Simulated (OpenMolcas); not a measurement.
# Pm³⁺ among point charges: CASSCF levels and susceptibility

Aim: the splitting of the states of Pm³⁺ in the field of 8 point charges, its lowest levels with spin-orbit coupling and its magnetic susceptibility.

Program: OpenMolcas 26.06. Level of theory: state-averaged CASSCF, spin-orbit coupling by RASSI with atomic mean-field integrals. These are calculated values, not measurements, unless marked.

## Step 1: What is computed

```
Species                           : Pm³⁺ (promethium, Z = 61, 58 electrons)
Basis                             : ANO-RCC-VTZP [8s7p5d3f2g1h], 104 functions
Scalar Hamiltonian                : DKH2, point nucleus
Inactive shells                   : 1s 2s 2p 3s 3p 3d 4s 4p 4d 5s 5p
Active space                      : 4 electrons in 7 orbitals (4f)
Some configurations of this space : 4f4
Orbitals                          : optimised for the highest spin of each parity, averaged over all roots
```

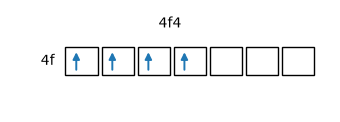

Outer shells as boxes.

The ion sits among 8 point charges of -1 e arranged as a cube (Oh), 2.7 Å from the ion.

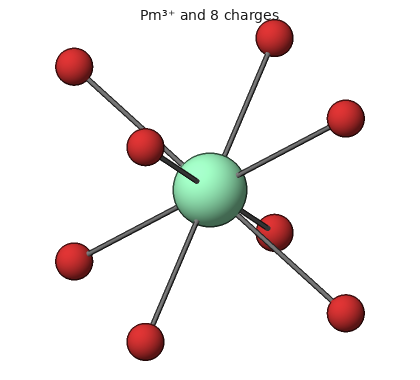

The ion and the point charges (red).

The work runs as a chain of OpenMolcas steps in one folder; each step below is one input file. Labels, J, g values, rates, χT and fits are worked out afterwards by a script from the matrices that RASSI stores. The input lists half of the charges; inversion (Group=XYZ) makes the rest.

## Step 2: One- and two-electron integrals

a.inp reads:

```
&GATEWAY
Coord
1

Pm 0.0 0.0 0.0
Basis=ANO-RCC-VTZP
Group=XYZ
NoMove
AngMom=0.0 0.0 0.0
AMFI
XField
4 Angstrom 0
1.558846 1.558846 1.558846 -1.000000
1.558846 1.558846 -1.558846 -1.000000
1.558846 -1.558846 1.558846 -1.000000
1.558846 -1.558846 -1.558846 -1.000000
&SEWARD
```

Command:

```bash
$ OMP_NUM_THREADS=1 MOLCAS_MEM=2252 MOLCAS_PROJECT=a pymolcas a.inp > a.log
```

Standard output:

```text
Basis set label: PM.ANO-RCC...8S7P5D3F2G1H.

      Electronic valence basis set:
      ------------------
      Associated Effective Charge  61.000000 au
      Associated Actual Charge     61.000000 au
      Nuclear Model: Point charge

      Shell  nPrim  nBasis  Cartesian Spherical Contaminant
         s      25       8        X
         p      22       7        X
         d      15       5                 X
         f      11       3                 X
         g       4       2                 X
         h       2       1                 X
                  Relativistic Douglas-Kroll-Hess integrals:
                    - DKH order of Hamiltonian: 2
                    - DKH order of Properties : 0
                  Atomic mean-field integrals
```

## Step 3: CASSCF: quintets of even parity, 35 roots

a.inp reads:

```
&RASSCF
FileOrb=start.orb
Symmetry=1
Spin=5
nActEl=4 0 0
Inactive=15 12
Ras2=0 7
CIRoot=35 35 1
SDav=35
CIMx=300
Iter=120 100
PrWF=0.3
OrbListing=Nothing
MaxOrb=0
LevShft=1.5
>>> COPY $Project.JobIph JOB001
```

Command:

```bash
$ OMP_NUM_THREADS=1 MOLCAS_MEM=2252 MOLCAS_PROJECT=a pymolcas a.inp > a.log
```

start.orb holds the contracted functions of the basis, ordered by shell, or the orbitals of the step before.

Standard output:

```text
Wave function specifications:
      -----------------------------

      Number of closed shell electrons          54
      Number of electrons in active shells       4
      Max number of holes in RAS1 space          0
      Max nr of electrons in RAS3 space          0
      Number of inactive orbitals               27
      Number of active orbitals                  7
      Number of secondary orbitals              70
      Spin quantum number                      2.0
      State symmetry                             1
Orbital specifications:
      -----------------------

      Symmetry species                           1   2
                                                ag  au
      Frozen orbitals                            0   0
      Inactive orbitals                         15  12
      Active orbitals                            0   7
      RAS1 orbitals                              0   0
      RAS2 orbitals                              0   7
      RAS3 orbitals                              0   0
      Secondary orbitals                        36  34
      Deleted orbitals                           0   0
      Number of basis functions                 51  53
      Number of CSFs                            35
      Number of root(s) required                35
      Iter CI   SX   CI       RASSCF       Energy    max ROT     max BLB   max BLB  Level Ln srch  Step   QN
          iter iter root      energy       change     param      element    value   shift minimum  type update
 Nr of preliminary CI iterations:   1
      Total energies have been shifted. Add               -10000.00 au
        1   1    9    0   -15.38792905    0.00E+00  -6.71E-02   11  24 2 -2.85E-01*  1.03   0.00    SX    NO
        2   1    9    0   -15.52137696   -1.33E-01* -1.17E-02   12  21 1 -8.33E-02*  1.35   0.00    SX    NO
        3   1    9    0   -15.53339554   -1.20E-02*  5.93E-03   12  22 2  3.34E-02*  1.29   0.00    SX    NO
        4   1    8    0   -15.53504049   -1.64E-03*  2.73E-03   12  22 2  1.54E-02*  1.31   0.00    SX    NO
        5   1    8    0   -15.53540702   -3.67E-04*  2.24E-03   12  22 2  8.80E-03*  1.31   1.83    LS   YES
        6   1    7    0   -15.53550203   -9.50E-05*  1.12E-03    9  18 1 -4.94E-03*  1.31   1.01    QN   YES
        7   1    7    0   -15.53554716   -4.51E-05*  1.49E-04   15  16 1 -1.06E-03*  1.31   0.98    QN   YES
        8   1    6    0   -15.53554809   -9.34E-07*  8.50E-05   15  16 1 -4.47E-04*  1.31   1.57    LS   YES
        9   1    5    0   -15.53554824   -1.42E-07*  2.23E-05   15  16 1 -1.01E-04*  1.31   1.00    QN   YES
       10   1    5    0   -15.53554826   -2.33E-08*  2.28E-05   12  16 2 -4.63E-05   1.31   1.50    QN   YES
       11   1    4    0   -15.53554827   -6.30E-09  -9.21E-06   12  16 2 -1.80E-05   1.31   1.21    QN   YES
      Convergence after 11 iterations
       12   1    4    0   -15.53554827   -8.19E-10  -9.21E-06   15  16 1  1.17E-05   1.31   1.21    QN   YES
      Natural orbitals and occupation numbers for root  1
      sym 2:   0.643324   0.269778   0.768877   0.262576   0.835549   0.500995   0.718900
      Natural orbitals and occupation numbers for root  2
      sym 2:   0.624982   0.269778   0.449630   0.921300   0.364669   0.801944   0.567696
      Natural orbitals and occupation numbers for root  3
      sym 2:   0.681718   0.215630   0.314555   0.323280   0.951482   0.684164   0.829171
::    RASSCF root number  1 Total energy: -10015.60481582
::    RASSCF root number  2 Total energy: -10015.60481582
::    RASSCF root number  3 Total energy: -10015.60478898
::    RASSCF root number  4 Total energy: -10015.60478898
::    RASSCF root number  5 Total energy: -10015.60478898
::    RASSCF root number  6 Total energy: -10015.60449266
::    RASSCF root number  7 Total energy: -10015.60441547
::    RASSCF root number  8 Total energy: -10015.60441547
::    RASSCF root number  9 Total energy: -10015.60441547
::    RASSCF root number 10 Total energy: -10015.60434634
::    RASSCF root number 11 Total energy: -10015.60434634
::    RASSCF root number 12 Total energy: -10015.60434634
::    RASSCF root number 13 Total energy: -10015.60427909
::    RASSCF root number 14 Total energy: -10015.53573935
::    RASSCF root number 15 Total energy: -10015.53573935
::    RASSCF root number 16 Total energy: -10015.53573935
::    RASSCF root number 17 Total energy: -10015.53555765
::    RASSCF root number 18 Total energy: -10015.53551697
::    RASSCF root number 19 Total energy: -10015.53551697
::    RASSCF root number 20 Total energy: -10015.53551697
::    RASSCF root number 21 Total energy: -10015.53506858
::    RASSCF root number 22 Total energy: -10015.49658555
::    RASSCF root number 23 Total energy: -10015.49658555
::    RASSCF root number 24 Total energy: -10015.49658555
::    RASSCF root number 25 Total energy: -10015.49597736
::    RASSCF root number 26 Total energy: -10015.49597736
::    RASSCF root number 27 Total energy: -10015.49588056
::    RASSCF root number 28 Total energy: -10015.49588056
::    RASSCF root number 29 Total energy: -10015.49588056
::    RASSCF root number 30 Total energy: -10015.49573772
```

## Step 4: Reference wave functions, triplets of even parity, 162 roots

a.inp reads:

```
&RASSCF
FileOrb=start.orb
Symmetry=1
Spin=3
nActEl=4 0 0
Inactive=15 12
Ras2=0 7
CIRoot=162 162 1
SDav=210
CIMx=300
Iter=120 100
PrWF=0.3
OrbListing=Nothing
MaxOrb=0
CIOnly
>>> COPY $Project.JobIph JOB002
```

Standard output:

```text
Wave function specifications:
      -----------------------------

      Number of closed shell electrons          54
      Number of electrons in active shells       4
      Max number of holes in RAS1 space          0
      Max nr of electrons in RAS3 space          0
      Number of inactive orbitals               27
      Number of active orbitals                  7
      Number of secondary orbitals              70
      Spin quantum number                      1.0
      State symmetry                             1
Orbital specifications:
      -----------------------

      Symmetry species                           1   2
                                                ag  au
      Frozen orbitals                            0   0
      Inactive orbitals                         15  12
      Active orbitals                            0   7
      RAS1 orbitals                              0   0
      RAS2 orbitals                              0   7
      RAS3 orbitals                              0   0
      Secondary orbitals                        36  34
      Deleted orbitals                           0   0
      Number of basis functions                 51  53
      Number of CSFs                           210
      Number of root(s) required               162
      Iter CI   SX   CI       RASSCF       Energy    max ROT     max BLB   max BLB  Level Ln srch  Step   QN
          iter iter root      energy       change     param      element    value   shift minimum  type update
 Nr of preliminary CI iterations:   1
        1   1    0    0-10015.44165497    0.00E+00   0.00E+00   16  32 2 -7.96E-03*  0.00   0.00    SX    NO
      Natural orbitals and occupation numbers for root  1
      sym 2:   0.559978   0.562504   0.587340   0.597386   0.571533   0.559218   0.562041
      Natural orbitals and occupation numbers for root  2
      sym 2:   0.560971   0.571161   0.563059   0.559733   0.597172   0.562254   0.585649
      Natural orbitals and occupation numbers for root  3
      sym 2:   0.558208   0.561918   0.559134   0.596267   0.592175   0.570688   0.561610
::    RASSCF root number  1 Total energy: -10015.52228049
::    RASSCF root number  2 Total energy: -10015.52228049
::    RASSCF root number  3 Total energy: -10015.52228049
::    RASSCF root number  4 Total energy: -10015.52226399
::    RASSCF root number  5 Total energy: -10015.52226399
::    RASSCF root number  6 Total energy: -10015.52225218
::    RASSCF root number  7 Total energy: -10015.52225218
::    RASSCF root number  8 Total energy: -10015.52225218
::    RASSCF root number  9 Total energy: -10015.52222979
::    RASSCF root number 10 Total energy: -10015.52217515
::    RASSCF root number 11 Total energy: -10015.52217515
::    RASSCF root number 12 Total energy: -10015.52217515
::    RASSCF root number 13 Total energy: -10015.52216876
::    RASSCF root number 14 Total energy: -10015.52216876
::    RASSCF root number 15 Total energy: -10015.52216876
::    RASSCF root number 16 Total energy: -10015.49962451
::    RASSCF root number 17 Total energy: -10015.49962451
::    RASSCF root number 18 Total energy: -10015.49962451
::    RASSCF root number 19 Total energy: -10015.49941672
::    RASSCF root number 20 Total energy: -10015.49941672
::    RASSCF root number 21 Total energy: -10015.49941672
::    RASSCF root number 22 Total energy: -10015.49906184
::    RASSCF root number 23 Total energy: -10015.49906184
::    RASSCF root number 24 Total energy: -10015.49896855
::    RASSCF root number 25 Total energy: -10015.49896855
::    RASSCF root number 26 Total energy: -10015.49896855
::    RASSCF root number 27 Total energy: -10015.49091484
::    RASSCF root number 28 Total energy: -10015.49074184
::    RASSCF root number 29 Total energy: -10015.49074184
::    RASSCF root number 30 Total energy: -10015.49074184
```

CIOnly: the orbitals of an earlier block are kept, and only the CI is solved.

## Step 5: Reference wave functions, singlets of even parity, 162 roots

a.inp reads:

```
&RASSCF
FileOrb=start.orb
Symmetry=1
Spin=1
nActEl=4 0 0
Inactive=15 12
Ras2=0 7
CIRoot=162 162 1
SDav=196
CIMx=300
Iter=120 100
PrWF=0.3
OrbListing=Nothing
MaxOrb=0
CIOnly
>>> COPY $Project.JobIph JOB003
```

Command:

```bash
$ OMP_NUM_THREADS=1 MOLCAS_MEM=2252 MOLCAS_PROJECT=a pymolcas a.inp > a.log
```

Standard output:

```text
Wave function specifications:
      -----------------------------

      Number of closed shell electrons          54
      Number of electrons in active shells       4
      Max number of holes in RAS1 space          0
      Max nr of electrons in RAS3 space          0
      Number of inactive orbitals               27
      Number of active orbitals                  7
      Number of secondary orbitals              70
      Spin quantum number                      0.0
      State symmetry                             1
Orbital specifications:
      -----------------------

      Symmetry species                           1   2
                                                ag  au
      Frozen orbitals                            0   0
      Inactive orbitals                         15  12
      Active orbitals                            0   7
      RAS1 orbitals                              0   0
      RAS2 orbitals                              0   7
      RAS3 orbitals                              0   0
      Secondary orbitals                        36  34
      Deleted orbitals                           0   0
      Number of basis functions                 51  53
      Number of CSFs                           196
      Number of root(s) required               162
      Iter CI   SX   CI       RASSCF       Energy    max ROT     max BLB   max BLB  Level Ln srch  Step   QN
          iter iter root      energy       change     param      element    value   shift minimum  type update
 Nr of preliminary CI iterations:   1
        1   1    0    0-10015.37204520    0.00E+00   0.00E+00   16  32 2 -1.36E-02*  0.00   0.00    SX    NO
      Natural orbitals and occupation numbers for root  1
      sym 2:   0.706437   0.291822   0.257767   0.490546   0.606742   0.800039   0.846648
      Natural orbitals and occupation numbers for root  2
      sym 2:   0.862233   0.291822   0.645682   0.412754   0.296646   0.768781   0.722083
      Natural orbitals and occupation numbers for root  3
      sym 2:   0.712140   0.289464   0.213420   0.546431   0.589029   0.831128   0.818389
::    RASSCF root number  1 Total energy: -10015.47202254
::    RASSCF root number  2 Total energy: -10015.47202254
::    RASSCF root number  3 Total energy: -10015.47201583
::    RASSCF root number  4 Total energy: -10015.47201583
::    RASSCF root number  5 Total energy: -10015.47201583
::    RASSCF root number  6 Total energy: -10015.47191349
::    RASSCF root number  7 Total energy: -10015.47191349
::    RASSCF root number  8 Total energy: -10015.47191349
::    RASSCF root number  9 Total energy: -10015.47190965
::    RASSCF root number 10 Total energy: -10015.47187150
::    RASSCF root number 11 Total energy: -10015.47187150
::    RASSCF root number 12 Total energy: -10015.47187150
::    RASSCF root number 13 Total energy: -10015.47184029
::    RASSCF root number 14 Total energy: -10015.47184029
::    RASSCF root number 15 Total energy: -10015.47177970
::    RASSCF root number 16 Total energy: -10015.47177970
::    RASSCF root number 17 Total energy: -10015.47177970
::    RASSCF root number 18 Total energy: -10015.45695969
::    RASSCF root number 19 Total energy: -10015.45695969
::    RASSCF root number 20 Total energy: -10015.45695969
::    RASSCF root number 21 Total energy: -10015.45682822
::    RASSCF root number 22 Total energy: -10015.45682822
::    RASSCF root number 23 Total energy: -10015.44591714
::    RASSCF root number 24 Total energy: -10015.44566487
::    RASSCF root number 25 Total energy: -10015.44566487
::    RASSCF root number 26 Total energy: -10015.44566487
::    RASSCF root number 27 Total energy: -10015.44548501
::    RASSCF root number 28 Total energy: -10015.44548501
::    RASSCF root number 29 Total energy: -10015.44474640
::    RASSCF root number 30 Total energy: -10015.44474640
```

CIOnly: the orbitals of an earlier block are kept, and only the CI is solved.

[end of part 1 of 2]

Run time: the OpenMolcas run behind this took 97 s of wall time on one thread of Arm Neoverse V2. The host was shared with other jobs.
